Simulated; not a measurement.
System: AlCo2Si2.

Input file:

```
crystal:
  lattice:
    - [3.8893973413, 0.0, 0.0]
    - [-1.9446986706, 3.3683169029, 0.0]
    - [0.0, 0.0, 4.58775416]
  atoms:
    - { symbol: Co, position: [0.322649, 0.67353, 0.836573], spin: 2.0 }
    - { symbol: Co, position: [0.66279, 0.3343, 0.152752], spin: 2.0 }
    - { symbol: Si, position: [0.676603, 0.344445, 0.645438] }
    - { symbol: Si, position: [0.331811, 0.663499, 0.352973] }
    - { symbol: Al, position: [-0.013146, -0.016308, 0.004049] }
hamiltonian:
  xc: pbesol
  pseudopotentials: { kind: paw }
magnetization:
  spin_polarized: true
kpoints:
  mp_grid: { grid: [8, 8, 6] }
scf:
  occupations: { method: fermi_dirac, width: 0.05 }
output:
  forces: true
  stress: true
  eigenvalues: true
  write_density: true
  write_potential: true
  elf: true
  volumetric_format: npy
```

Command:

```sh
dft run input.yaml --threads 2 --pin off --max-ram 5632MiB --backend cpu --events-out ev --progress --plain --runs-dir out
```

Below, planes, directions and counts refer to the conventional cell (a = 3.89 Å, b = 3.89 Å, c = 4.59 Å, α = 90.00°, β = 90.00°, γ = 120.00°).

Space group P1; a structure from a database of computed crystals, not necessarily the ambient phase; changed on purpose from its base cell (atoms moved at random by about 0.05 A); not relaxed (largest force 1.0 eV/Å); the program warned that a starting moment wasn't kept; spin-polarised, but the moments vanished.

Computed with Kohn-Sham DFT of a periodic cell, PBEsol, built-in PAW.

**What will maps of the valence pseudo-density and electron localisation function show?**

Co–Si (2.22 Å): ρ is about 0.58 e/Å³ halfway; the ELF peaks at about 0.75 between the atoms.
Al–Co (2.29 Å): the density is about 0.43 e/Å³ at the midpoint; the ELF is about 0.40 at the midpoint.
Al–Si (2.71 Å): ρ at the midpoint is about 0.3 e/Å³; the ELF peaks at about 0.65 in the valence shell of Si, 1.0 Å from its nucleus, and is about 0.60 at the midpoint.
Co–Si (2.26 Å): ρ is about 0.52 e/Å³ halfway; the ELF peaks at about 0.75 between the atoms.

**Does the calculation make it a metal, or give it a gap?**

It is metallic or semimetallic at this level of theory: no gap opens.

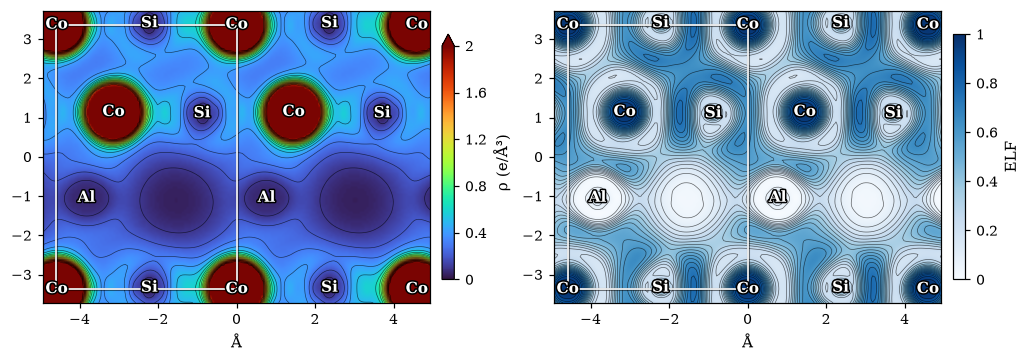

Computed valence pseudo-density and electron localisation function on the (110) plane of the conventional cell, in this order. 
